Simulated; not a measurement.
# HoO: a trial structure relaxed, part 2 of 3

Where does this trial cell of HoO go when cell and atoms are let free?

DFT PBE, scalar-relativistic, plane waves, PAW; 4f electrons in the core of a trivalent norm-conserving potential.

**4. Coarse relaxation, continued**

The end of the coarse run is made exact in the group found at a tolerance of 0.06 Å and reduced to its primitive cell.

Input file input.yaml:

```yaml
crystal:
  lattice:
    - [3.247117061, 0.0, 0.0]
    - [-1.6235585305, 2.8120858639, 0.0]
    - [0.0, 0.0, 3.0965593745]
  atoms:
    - { symbol: Ho, position: [0.6666666667, 0.3333333333, 0.5] }
    - { symbol: O, position: [0.0, 0.0, 0.0] }
basis:
  ecutwfc: 690
kpoints:
  mp_grid: { grid: [6, 6, 6] }
hamiltonian:
  xc: pbe
  pseudopotentials:
    kind: paw
    paw: { Ho: "pseudopotentials/pbe/nc/lanthanide_3plus/Ho.nc.paw" }
scf:
  occupations: { method: gaussian, width: 0.1 }
  lower_state_search: "off"
output:
  forces: true
  stress: true
  eigenvalues: true
relax:
  adjacent_minimum: "off"
  f_tol: 0.04
  max_steps: 70
  cell: { stress_tol: 0.4 }
```

On the command line:

```console
$ dft run input.yaml --threads 1 --pin off --max-ram 2560MiB --backend cpu --events-out ev --progress --plain --runs-dir out
```

Standard output (excerpt; [...] marks lines left out):

```text
[...]
relax step   4: F+E_penalty+E_count = -1771.35859645 eV  Δ(F+E_penalty+E_count) = +8.716e-6 eV  max|allowed force component| = 3.238e-17 eV/Å  Δτ_max = 0.0000 Å  P = +0.072 GPa  Ω = 28.172 Å³  stress off target by 8.57e-2 GPa  SCF on the basis re-selected at this cell (its energy is not [...]
SCF converged after 7 iterations
Free energy (F): -1771.358596 eV
[...]
E sigma→0 (E₀):  -1771.352144 eV
[...]
  cell:  # Å, volume = 28.1717 Å³
    - [3.2503664073264753, 3.607499098855292e-19, 3.4212530896777153e-35]
    - [-1.6251832036632377, 2.8148998803522858, 4.215157632034946e-35]
    - [3.262621312486079e-35, 6.525242624972158e-35, 3.079059484788053]
  atoms:
    - { symbol: Ho, position: [0.6666666666666665, 0.33333333333333326, 0.4999999999999999] }
    - { symbol: O, position: [-2.7755575615628914e-17, -4.993887049514816e-35, 7.418412301374843e-68] }
```

Run time: 19 s. Hardware: 1 thread of Intel Xeon at 2.50GHz (Skylake/Cascade Lake), shared host; peak memory 0.32 GiB.

**5. Relaxation on the finer mesh**

The end of the coarse run is made exact in the group found at a tolerance of 0.06 Å and reduced to its primitive cell.

Input file input.yaml:

```yaml
crystal:
  lattice:
    - [3.2503664073, 0.0, 0.0]
    - [-1.6251832037, 2.8148998804, 0.0]
    - [0.0, 0.0, 3.0790594848]
  atoms:
    - { symbol: Ho, position: [0.6666666667, 0.3333333333, 0.5] }
    - { symbol: O, position: [0.0, 0.0, 0.0] }
basis:
  ecutwfc: 690
kpoints:
  mp_grid: { grid: [18, 18, 18] }
hamiltonian:
  xc: pbe
  pseudopotentials:
    kind: paw
    paw: { Ho: "pseudopotentials/pbe/nc/lanthanide_3plus/Ho.nc.paw" }
scf:
  occupations: { method: gaussian, width: 0.1 }
output:
  forces: true
  stress: true
  eigenvalues: true
  write_density: true
  write_potential: true
  elf: true
  volumetric_format: npy
relax:
  adjacent_minimum: "off"
  f_tol: 0.01
  max_steps: 80
  cell: { stress_tol: 0.05 }
```

On the command line:

```console
$ dft run input.yaml --threads 1 --pin off --max-ram 2560MiB --backend cpu --events-out ev --progress --plain --runs-dir out
```

Standard output:

```text
Warning: RAYON_NUM_THREADS=1 ignored (pool sized by the plan → 1); use --threads N
Ho: read from a norm-conserving record beside PAW files; such a site has no one-centre terms, and under a hybrid no exact exchange with its core (scaled_semilocal), whatever hamiltonian.pseudopotentials.frozen_core_exchange says
[... 9 set-up lines as earlier in the session ...]
Crystal: 2 atoms, lattice volume = 28.172 Å³
Basis set: ecut = 690 eV, 1147 PW (Γ), exchange–correlation on 60×60×54 points (8 copies of the dense FFT grid, shifted against one another)
Bands: 13, of which v1, the nominal top of the filled ones, is band 9 counted from 1 (8 counted from 0)
[... 1 set-up line as earlier in the session ...]
Space group: P-6m2 (ITA 187), of the structure as read, at distance tolerance 3.0e-5 Å
k-points: 370 of 5832 (time reversal used)
[... 4 set-up lines as earlier in the session ...]
Initial density: superposition of atomic densities (chi_scale 0.1, normalization cell, long waves kept (reshape's long-wave potential 0.00 eV rms))
[... 2 set-up lines as earlier in the session ...]
SCF iter   1: F=—  HF=-1771.862672 eV  |F-HF|=—  |Δ(HF+E_count)|=         —  Δρ=9.75e-2  dr2=2.42e0  ethr=3.10e-3  ⟨swp⟩=5.5  Hψ=26770  notcnv=0
preconditioner: auto → none  [metal: Δε(μ)=0.003 eV  Ē_g=18.360 eV  σ=0.100 eV  W_gap=0.02  n_scr=8 (ndim 8)  ℏωp=27.1 eV  f_vac=0.000  D(μ)=2.04/eV (n_scr^D=20)  sad-step TF]
SCF iter   2: F=—  HF=-1771.506919 eV  |F-HF|=—  |Δ(HF+E_count)|=   3.56e-1  Δρ=4.85e-2  dr2=6.87e-1  ethr=3.10e-3  ⟨swp⟩=2.3  Hψ=9416  notcnv=0  defer=77
SCF iter   3: F=—  HF=-1771.362254 eV  |F-HF|=—  |Δ(HF+E_count)|=   1.45e-1  Δρ=3.76e-3  dr2=1.85e-3  ethr=3.10e-3  ⟨swp⟩=3.5  Hψ=9739  notcnv=0  defer=78
SCF iter   4: F=—  HF=-1771.362637 eV  |F-HF|=—  |Δ(HF+E_count)|=   3.83e-4  Δρ=5.56e-4  dr2=7.37e-5  ethr=1.09e-5  ⟨swp⟩=2.2  Hψ=10152  notcnv=0  defer=71
SCF iter   5: F=—  HF=-1771.362684 eV  |F-HF|=—  |Δ(HF+E_count)|=   4.64e-5  Δρ=1.42e-4  dr2=6.56e-6  ethr=4.33e-7  ⟨swp⟩=2.3  Hψ=7149  notcnv=0  defer=71
SCF iter   6: F=—  HF=-1771.362685 eV  |F-HF|=—  |Δ(HF+E_count)|=   9.30e-7  Δρ=2.25e-5  dr2=1.74e-7  ethr=3.86e-8  ⟨swp⟩=2.1  Hψ=6428  notcnv=0  defer=71
SCF iter   7: F=-1771.362685 eV  HF=-1771.362685 eV  |F-HF|=2.88e-9  |Δ(HF+E_count)|=   4.69e-8  Δρ=3.19e-6  dr2=3.41e-9  ethr=5.88e-10  ⟨swp⟩=11.4  Hψ=36761  notcnv=0
SCF 1 converged in 7 iterations: F = -1771.362685 eV  dr2 = 3.41e-9
relax step   1: F+E_penalty+E_count = -1771.36268465 eV  Δ(F+E_penalty+E_count) = +0.000e0 eV  max|allowed force component| = 3.701e-17 eV/Å  Δτ_max = 0.0000 Å  P = +0.060 GPa  Ω = 28.172 Å³  (7 SCF iters, dr2 threshold 1.00e-7 eV, accepted)
Crystal: 2 atoms, lattice volume = 28.077 Å³
Basis set: ecut = 690 eV, 1141 PW (Γ), exchange–correlation on 60×60×54 points (8 copies of the dense FFT grid, shifted against one another)
[... 2 set-up lines as earlier in the session ...]
iter 1 solved again at ethr=1.89e-5 eV; its pass at ethr=3.10e-3 eV (dr2=3.22e-3 eV) is discarded
SCF iter   1: F=—  HF=-1771.363113 eV  |F-HF|=—  |Δ(HF+E_count)|=         —  Δρ=2.93e-3  dr2=3.09e-3  ethr=1.89e-5  ⟨swp⟩=2.0  Hψ=34530  notcnv=0
preconditioner: auto → none  [metal: Δε(μ)=0.002 eV  Ē_g=18.669 eV  σ=0.100 eV  W_gap=0.01  n_scr=8 (ndim 8)  ℏωp=27.1 eV  f_vac=0.000  D(μ)=1.98/eV (n_scr^D=20)]
SCF iter   2: F=—  HF=-1771.362169 eV  |F-HF|=—  |Δ(HF+E_count)|=   9.44e-4  Δρ=1.04e-3  dr2=2.76e-4  ethr=1.82e-5  ⟨swp⟩=1.6  Hψ=6394  notcnv=0
SCF iter   3: F=—  HF=-1771.362139 eV  |F-HF|=—  |Δ(HF+E_count)|=   3.08e-5  Δρ=2.12e-4  dr2=4.04e-6  ethr=1.62e-6  ⟨swp⟩=2.2  Hψ=7680  notcnv=0
SCF iter   4: F=—  HF=-1771.362169 eV  |F-HF|=—  |Δ(HF+E_count)|=   3.03e-5  Δρ=4.05e-5  dr2=3.70e-7  ethr=2.38e-8  ⟨swp⟩=2.0  Hψ=7701  notcnv=0
iter 5 did not close the SCF: its close was put off for the readings that it lacked (scf_convergence_deferred on its scf_iter line)
SCF iter   5: F=-1771.362169 eV  HF=-1771.362169 eV  |F-HF|=4.76e-9  |Δ(HF+E_count)|=   1.68e-9  Δρ=7.82e-6  dr2=1.05e-8  ethr=2.18e-9  ⟨swp⟩=2.6  Hψ=7011  notcnv=0
SCF iter   6: F=-1771.362169 eV  HF=-1771.362169 eV  |F-HF|=1.32e-9  |Δ(HF+E_count)|=   1.00e-9  Δρ=2.76e-6  dr2=1.94e-9  ethr=6.19e-11  ⟨swp⟩=6.8  Hψ=31527  notcnv=0
the search or the solves at the SCF's close seem to have found levels that the self-consistency loop had missed (the run counts 1). By its estimate they hold under 1e-12 electrons; where the run keeps them, the occupations were computed again with them
SCF 2 converged in 6 iterations: F = -1771.362169 eV  dr2 = 1.94e-9
relax step   2: F+E_penalty+E_count = -1771.36216877 eV  Δ(F+E_penalty+E_count) = +5.159e-4 eV  max|allowed force component| = 2.776e-17 eV/Å  Δτ_max = 0.0000 Å  P = +0.374 GPa  Ω = 28.077 Å³  energy of the carried Pulay correction = +7.686e-6 eV  (6 SCF iters, dr2 threshold 2.00e-7 eV, rejected (line search))
Crystal: 2 atoms, lattice volume = 28.188 Å³
iter 1 solved again at ethr=5.37e-6 eV; its pass at ethr=3.10e-3 eV (dr2=9.13e-4 eV) is discarded
SCF iter   1: F=—  HF=-1771.364043 eV  |F-HF|=—  |Δ(HF+E_count)|=         —  Δρ=1.61e-3  dr2=9.42e-4  ethr=5.37e-6  ⟨swp⟩=2.2  Hψ=34412  notcnv=0
preconditioner: auto → none  [metal: Δε(μ)=0.013 eV  Ē_g=18.662 eV  σ=0.100 eV  W_gap=0.07  n_scr=8 (ndim 8)  ℏωp=27.1 eV  f_vac=0.000  D(μ)=1.92/eV (n_scr^D=20)]
SCF iter   2: F=—  HF=-1771.363761 eV  |F-HF|=—  |Δ(HF+E_count)|=   2.82e-4  Δρ=5.48e-4  dr2=7.44e-5  ethr=5.37e-6  ⟨swp⟩=1.6  Hψ=6418  notcnv=0
SCF iter   3: F=—  HF=-1771.363776 eV  |F-HF|=—  |Δ(HF+E_count)|=   1.51e-5  Δρ=1.21e-4  dr2=1.33e-6  ethr=4.38e-7  ⟨swp⟩=2.2  Hψ=7714  notcnv=0
SCF iter   4: F=—  HF=-1771.363776 eV  |F-HF|=—  |Δ(HF+E_count)|=   3.34e-7  Δρ=2.20e-5  dr2=1.08e-7  ethr=7.81e-9  ⟨swp⟩=2.1  Hψ=7726  notcnv=0
SCF iter   5: F=—  HF=-1771.363776 eV  |F-HF|=—  |Δ(HF+E_count)|=  1.22e-10  Δρ=4.39e-6  dr2=3.01e-9  ethr=6.37e-10  ⟨swp⟩=2.5  Hψ=7053  notcnv=0
SCF iter   6: F=—  HF=-1771.363776 eV  |F-HF|=—  |Δ(HF+E_count)|=  2.15e-10  Δρ=1.53e-6  dr2=5.89e-10  ethr=1.77e-11  ⟨swp⟩=2.1  Hψ=8065  notcnv=0
SCF iter   7: F=—  HF=-1771.363776 eV  |F-HF|=—  |Δ(HF+E_count)|=  2.40e-10  Δρ=3.84e-7  dr2=3.53e-11  ethr=3.46e-12  ⟨swp⟩=2.6  Hψ=7659  notcnv=0
SCF iter   8: F=-1771.363776 eV  HF=-1771.363776 eV  |F-HF|=2.27e-13  |Δ(HF+E_count)|=  1.52e-11  Δρ=4.81e-8  dr2=5.40e-13  ethr=1.00e-12  ⟨swp⟩=6.4  Hψ=22398  notcnv=0
SCF 3 converged in 8 iterations: F = -1771.363776 eV  dr2 = 5.40e-13
relax step   3: F+E_penalty+E_count = -1771.36377628 eV  Δ(F+E_penalty+E_count) = -1.092e-3 eV  max|allowed force component| = 3.701e-17 eV/Å  Δτ_max = 0.0000 Å  P = -0.085 GPa  Ω = 28.188 Å³  energy of the carried Pulay correction = -1.306e-6 eV  (8 SCF iters, accepted)
Crystal: 2 atoms, lattice volume = 28.158 Å³
iter 1 solved again at ethr=1.16e-8 eV; its pass at ethr=3.10e-3 eV (dr2=1.97e-6 eV) is discarded
SCF iter   1: F=—  HF=-1771.363765 eV  |F-HF|=—  |Δ(HF+E_count)|=         —  Δρ=7.71e-5  dr2=2.31e-6  ethr=1.16e-8  ⟨swp⟩=3.0  Hψ=34172  notcnv=0
preconditioner: auto → none  [metal: Δε(μ)=0.015 eV  Ē_g=18.665 eV  σ=0.100 eV  W_gap=0.08  n_scr=8 (ndim 8)  ℏωp=27.1 eV  f_vac=0.000  D(μ)=1.94/eV (n_scr^D=20)]
SCF iter   2: F=—  HF=-1771.363785 eV  |F-HF|=—  |Δ(HF+E_count)|=   2.01e-5  Δρ=3.17e-5  dr2=2.51e-7  ethr=1.16e-8  ⟨swp⟩=2.0  Hψ=7217  notcnv=0
iter 3 did not close the SCF: its close was put off for the readings that it lacked (scf_convergence_deferred on its scf_iter line)
SCF iter   3: F=-1771.363785 eV  HF=-1771.363785 eV  |F-HF|=3.83e-9  |Δ(HF+E_count)|=   4.73e-9  Δρ=6.53e-6  dr2=7.15e-9  ethr=1.48e-9  ⟨swp⟩=2.2  Hψ=7634  notcnv=0
iter 4 did not close the SCF: its close was put off for the readings that it lacked (scf_convergence_deferred on its scf_iter line)
SCF iter   4: F=-1771.363785 eV  HF=-1771.363785 eV  |F-HF|=7.37e-11  |Δ(HF+E_count)|=   4.61e-9  Δρ=8.81e-7  dr2=2.10e-10  ethr=4.21e-11  ⟨swp⟩=2.4  Hψ=7149  notcnv=0
iter 5 did not close the SCF: its close was put off for the readings that it lacked (scf_convergence_deferred on its scf_iter line)
SCF iter   5: F=-1771.363785 eV  HF=-1771.363785 eV  |F-HF|=4.55e-13  |Δ(HF+E_count)|=  1.93e-11  Δρ=1.79e-7  dr2=4.61e-12  ethr=1.24e-12  ⟨swp⟩=2.0  Hψ=6873  notcnv=0
SCF iter   6: F=-1771.363785 eV  HF=-1771.363785 eV  |F-HF|=2.27e-13  |Δ(HF+E_count)|=  1.59e-12  Δρ=2.49e-8  dr2=8.53e-14  ethr=1.00e-12  ⟨swp⟩=5.2  Hψ=22939  notcnv=0
SCF 4 converged in 6 iterations: F = -1771.363785 eV  dr2 = 8.53e-14
relax step   4: F+E_penalty+E_count = -1771.36378467 eV  Δ(F+E_penalty+E_count) = -8.389e-6 eV  max|allowed force component| = 3.701e-17 eV/Å  Δτ_max = 0.0000 Å  P = +0.048 GPa  Ω = 28.158 Å³  energy of the carried Pulay correction = +1.094e-6 eV  (6 SCF iters, accepted)
Crystal: 2 atoms, lattice volume = 28.168 Å³
iter 1 solved again at ethr=7.68e-10 eV; its pass at ethr=3.10e-3 eV (dr2=1.31e-7 eV) is discarded
SCF iter   1: F=—  HF=-1771.363765 eV  |F-HF|=—  |Δ(HF+E_count)|=         —  Δρ=1.84e-5  dr2=1.17e-7  ethr=7.68e-10  ⟨swp⟩=3.2  Hψ=32732  notcnv=0
preconditioner: auto → none  [metal: Δε(μ)=0.014 eV  Ē_g=18.663 eV  σ=0.100 eV  W_gap=0.08  n_scr=8 (ndim 8)  ℏωp=27.1 eV  f_vac=0.000  D(μ)=1.94/eV (n_scr^D=20)]
SCF iter   2: F=—  HF=-1771.363785 eV  |F-HF|=—  |Δ(HF+E_count)|=   2.07e-5  Δρ=9.08e-6  dr2=1.83e-8  ethr=6.91e-10  ⟨swp⟩=2.0  Hψ=6784  notcnv=0
iter 3 did not close the SCF: its close was put off for the readings that it lacked (scf_convergence_deferred on its scf_iter line)
SCF iter   3: F=-1771.363785 eV  HF=-1771.363785 eV  |F-HF|=2.38e-10  |Δ(HF+E_count)|=  4.50e-10  Δρ=1.47e-6  dr2=4.37e-10  ethr=1.08e-10  ⟨swp⟩=2.5  Hψ=6867  notcnv=0
iter 4 did not close the SCF: its close was put off for the readings that it lacked (scf_convergence_deferred on its scf_iter line)
SCF iter   4: F=-1771.363785 eV  HF=-1771.363785 eV  |F-HF|=2.50e-12  |Δ(HF+E_count)|=  2.61e-10  Δρ=2.94e-7  dr2=2.15e-11  ethr=2.57e-12  ⟨swp⟩=2.5  Hψ=7545  notcnv=0
iter 5 did not close the SCF: its close was put off for the readings that it lacked (scf_convergence_deferred on its scf_iter line)
SCF iter   5: F=-1771.363785 eV  HF=-1771.363785 eV  |F-HF|=2.27e-13  |Δ(HF+E_count)|=  9.55e-12  Δρ=4.18e-8  dr2=3.90e-13  ethr=1.00e-12  ⟨swp⟩=1.0  Hψ=4821  notcnv=0
iter 6 did not close the SCF: its close was put off for the readings that it lacked (scf_convergence_deferred on its scf_iter line)
SCF iter   6: F=-1771.363785 eV  HF=-1771.363785 eV  |F-HF|=0.00e0  |Δ(HF+E_count)|=  2.27e-13  Δρ=9.13e-9  dr2=1.27e-14  ethr=1.00e-12  ⟨swp⟩=1.0  Hψ=4810  notcnv=0
SCF iter   7: F=-1771.363785 eV  HF=-1771.363785 eV  |F-HF|=0.00e0  |Δ(HF+E_count)|=    0.00e0  Δρ=6.27e-9  dr2=7.06e-15  ethr=1.00e-12  ⟨swp⟩=4.0  Hψ=18724  notcnv=0
SCF 5 converged in 7 iterations: F = -1771.363785 eV  dr2 = 7.06e-15
relax step   5: F+E_penalty+E_count = -1771.36378540 eV  Δ(F+E_penalty+E_count) = -7.266e-7 eV  max|allowed force component| = 6.476e-17 eV/Å  Δτ_max = 0.0000 Å  P = +0.000 GPa  Ω = 28.168 Å³  energy of the carried Pulay correction = +2.494e-7 eV  (7 SCF iters, accepted)
[... 1 set-up line as earlier in the session ...]
iter 1 solved again at ethr=9.92e-8 eV; its pass at ethr=3.10e-3 eV (dr2=1.69e-5 eV) is discarded
SCF iter   1: F=—  HF=-1771.363766 eV  |F-HF|=—  |Δ(HF+E_count)|=         —  Δρ=6.39e-6  dr2=7.20e-10  ethr=9.92e-8  ⟨swp⟩=4.1  Hψ=42594  notcnv=0
eigensolver tolerance schedule: the retry pair's looser diagonalisation over-reported the residual by 23420.24 of it (diagonalisation noise at 2.99 of the residual, at the tolerance the schedule requests for it); recorded, not acted on — ethr = c·dr2/N_el stays at c = 1.0e-1
SCF iter   2: F=—  HF=-1771.363787 eV  |F-HF|=—  |Δ(HF+E_count)|=   2.09e-5  Δρ=3.26e-6  dr2=1.94e-10  ethr=4.24e-12  ⟨swp⟩=3.7  Hψ=11494  notcnv=0
iter 3 did not close the SCF: its close was put off for the readings that it lacked (scf_convergence_deferred on its scf_iter line)
SCF iter   3: F=-1771.363787 eV  HF=-1771.363787 eV  |F-HF|=8.64e-12  |Δ(HF+E_count)|=  8.73e-10  Δρ=5.18e-7  dr2=1.45e-11  ethr=1.14e-12  ⟨swp⟩=2.1  Hψ=7569  notcnv=0
iter 4 did not close the SCF: its close was put off for the readings that it lacked (scf_convergence_deferred on its scf_iter line)
SCF iter   4: F=-1771.363787 eV  HF=-1771.363787 eV  |F-HF|=4.55e-13  |Δ(HF+E_count)|=  1.41e-11  Δρ=1.25e-7  dr2=1.46e-12  ethr=1.00e-12  ⟨swp⟩=1.0  Hψ=4810  notcnv=0
iter 5 did not close the SCF: its close was put off for the readings that it lacked (scf_convergence_deferred on its scf_iter line)
SCF iter   5: F=-1771.363787 eV  HF=-1771.363787 eV  |F-HF|=4.55e-13  |Δ(HF+E_count)|=  2.27e-13  Δρ=4.33e-8  dr2=1.37e-13  ethr=1.00e-12  ⟨swp⟩=1.0  Hψ=4810  notcnv=0
iter 6 did not close the SCF: its close was put off for the readings that it lacked (scf_convergence_deferred on its scf_iter line)
SCF iter   6: F=-1771.363787 eV  HF=-1771.363787 eV  |F-HF|=0.00e0  |Δ(HF+E_count)|=    0.00e0  Δρ=1.34e-8  dr2=1.11e-14  ethr=1.00e-12  ⟨swp⟩=1.0  Hψ=4810  notcnv=0
SCF iter   7: F=-1771.363787 eV  HF=-1771.363787 eV  |F-HF|=0.00e0  |Δ(HF+E_count)|=    0.00e0  Δρ=1.23e-9  dr2=9.56e-17  ethr=1.00e-12  ⟨swp⟩=3.9  Hψ=18259  notcnv=0
SCF 6 converged in 7 iterations: F = -1771.363787 eV  dr2 = 9.56e-17
relax step   6: F+E_penalty+E_count = -1771.36378718 eV  Δ(F+E_penalty+E_count) = -1.781e-6 eV  max|allowed force component| = 9.252e-18 eV/Å  Δτ_max = 0.0000 Å  P = +0.000 GPa  Ω = 28.168 Å³  stress off target by 3.31e-3 GPa  SCF on the basis re-selected at this cell (its energy is not comparable with the rows above)  (7 SCF iters)
basis re-selected at this cell: Δ(F+E_penalty+E_count) = -1.781e-6 eV, ΔP = +0.000 GPa vs the last step (what re-selecting the basis moved, of the pressure what is left beyond the Pulay correction that the steps carried, after the strain that the cell walked since its last selection, with what the two solves' SCF thresholds leave and, on support functions, any second-order correction that the steps lacked; it is no measure of the basis error at this ecutwfc). This SCF's stress stands 3.31e-3 GPa from its target on what of the cell is left free (relax.cell.stress_tol is 5.00e-2 GPa) and its largest allowed force component is 9.25e-18 eV/Å (relax.f_tol is 1.00e-2 eV/Å): within both
SCF converged after 7 iterations
Free energy (F): -1771.363787 eV
Harris-Foulkes:  -1771.363787 eV  (|F-HF|=0.00e0)
Internal energy: -1771.354080 eV  (E = F + TS)
E sigma→0 (E₀):  -1771.358933 eV
Entropy (-TS):   -0.009708 eV (-4.854 meV/atom)
Fermi energy:    14.918650 eV
--- Per-component energies (eV) ---
  E_band       = -65.981754
  E_kinetic    = 475.505934
  E_local      = -713.986203  (includes V_loc(G=0)·N_el)
  E_nonlocal   = 62.236217
  E_hartree    = 223.675906
  E_xc         = -378.068915
  E_vxc        = -301.731565  (∫ρ·V_xc dr)
  E_paw        = -157.802298  (= ΣΔE_a)
  E_vpaw       = -35.358231  (= ΣTr[D̂ρ^β])
  E_aug_tail   = 0.000281  (compensation charges beyond the density's cutoff)
  E_ewald      = -1282.915002
  E_smearing   = -0.009708  (= −TS)
  E_closure    = 0.000000  (closes the sum)
  Σ components = -1771.363787   (vs F -1771.363787, Δ=0.00e0)
--- Forces (eV/Å), atoms counted from 1 ---
  atom   1  Ho     0.00000000     0.00000000     0.00000000
  atom   2  O      0.00000000    -0.00000000     0.00000000
  max |Σ_I F_I| component: 1.30e-16 eV/Å
--- Stress (GPa, compression-positive) ---
       -0.001013      -0.000000       0.000000
       -0.000000      -0.001013      -0.000000
        0.000000      -0.000000       0.003312
  P = ⅓ Tr σ = 0.0004 GPa (0.004 kbar)
--- Band table (eV; the first three rows and the last of 370) ---
  k-point 0: bands = ["-34.6127", "-9.0390", "-9.0325", "-9.0325", "-5.2896", "9.7793", "9.7793", "10.5169", "12.7905", "14.7776", "18.4786", "18.4786", "21.2451"]
  k-point 1: bands = ["-34.6100", "-9.1090", "-9.0289", "-9.0289", "-5.2259", "9.7884", "9.7884", "10.3220", "12.9837", "14.9026", "18.3821", "18.3821", "21.2182"]
  k-point 2: bands = ["-34.6022", "-9.2989", "-9.0184", "-9.0184", "-5.0533", "9.8144", "9.8144", "9.8667", "13.4437", "15.2644", "18.1311", "18.1311", "21.1134"]
  k-point 369: bands = ["-34.4099", "-9.9421", "-9.7340", "-9.6476", "-4.8355", "7.6440", "8.8645", "10.2468", "16.2608", "18.7918", "19.7578", "21.1698", "21.6756"]
--- Relaxed structure (5 steps of the walk, 4 accepted, 1 SCFs on fresh bases) ---
  F+E_penalty+E_count = -1771.36378718 eV   max|allowed force component| = 9.252e-18 eV/Å   (the final SCF, on the basis selected at the relaxed cell)
  cell:  # Å, volume = 28.1684 Å³
    - [3.2394748635928954, 2.877072500980179e-11, 0.0]
    - [-1.6197374318213638, 2.805467526778191, 0.0]
    - [0.0, 0.0, 3.09943689985235]
  atoms:
    - { symbol: Ho, position: [0.6666666666666666, 0.3333333333333333, 0.5000000000000001] }
    - { symbol: O, position: [-2.7755575615628914e-17, 7.298040290183826e-34, 0.0] }
```

It took 6.1 min on 1 thread of Intel Xeon at 2.50GHz (Skylake/Cascade Lake), shared host; peak memory 0.62 GiB.

The steps of the relaxation:

```csv
step,energy from step 1 (eV/cell),largest force component (eV/Å),pressure (GPa),volume (Å³)
1,0.0000,0.0000,0.06,28.17
2,0.0005,0.0000,0.37,28.08
3,-0.0011,0.0000,-0.08,28.19
4,-0.0011,0.0000,0.05,28.16
5,-0.0011,0.0000,0.00,28.17
6,-0.0011,0.0000,0.00,28.17
```

Step 1 is the start. Step 6 repeats the geometry before it on a plane-wave basis chosen anew for that cell, so its energy need not be comparable with the rows above. Step 2 was tried and not accepted.

|  | before | after | change |
| --- | --- | --- | --- |
| a (Å) | 3.250 | 3.239 | -0.3 % |
| b (Å) | 3.250 | 3.239 | -0.3 % |
| c (Å) | 3.079 | 3.099 | +0.7 % |
| volume (Å³/atom) | 14.09 | 14.08 | 0.0 % |
| shortest distance (Å) | 2.427 | 2.429 | +0.1 % |
| space group (0.01 Å) | P-6m2 | P-6m2 | same |

The run keeps the 12 symmetry operations of the start, so it could not have lowered the symmetry.

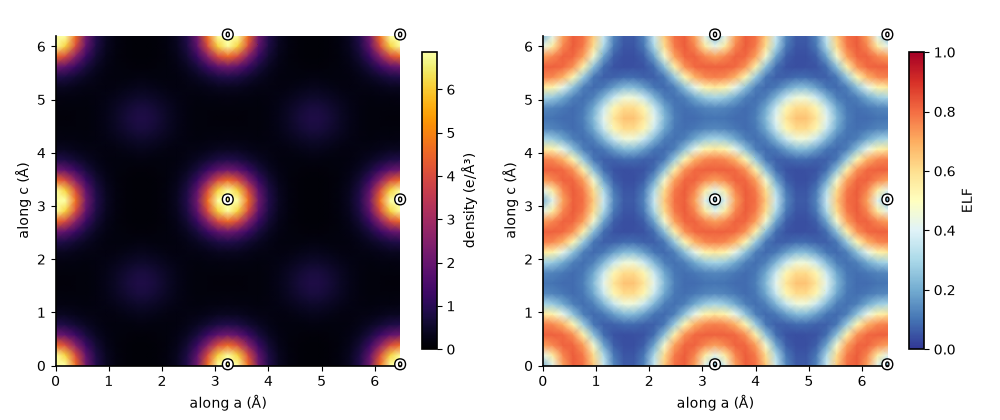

Density (left) and ELF (right) in a lattice plane of the grid's cell (edges 3.24 and 3.10 Å, at 0.000 of the third edge), which holds O. Only atoms in the plane are labelled; the density scale stops at 6.86 e/Å³. Both are smooth fields of the valence electrons: close to the nuclei they are not physical.

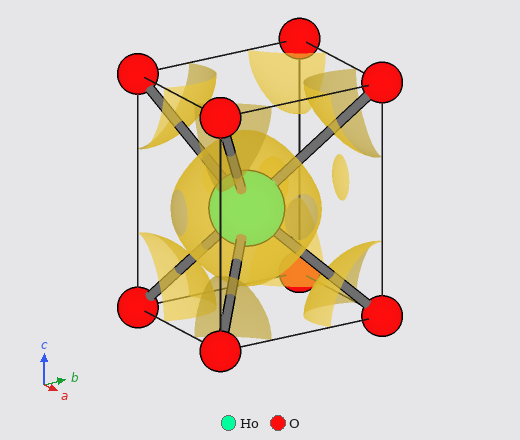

Surface of ELF = 0.54, drawn in one cell.

Maxima of ELF outside the ion cores: 0.83 in the shell around O, 0.7 Å from O; 0.60 between the atoms, 1.8 Å from Ho.

(Continued in part 3 of 3.)
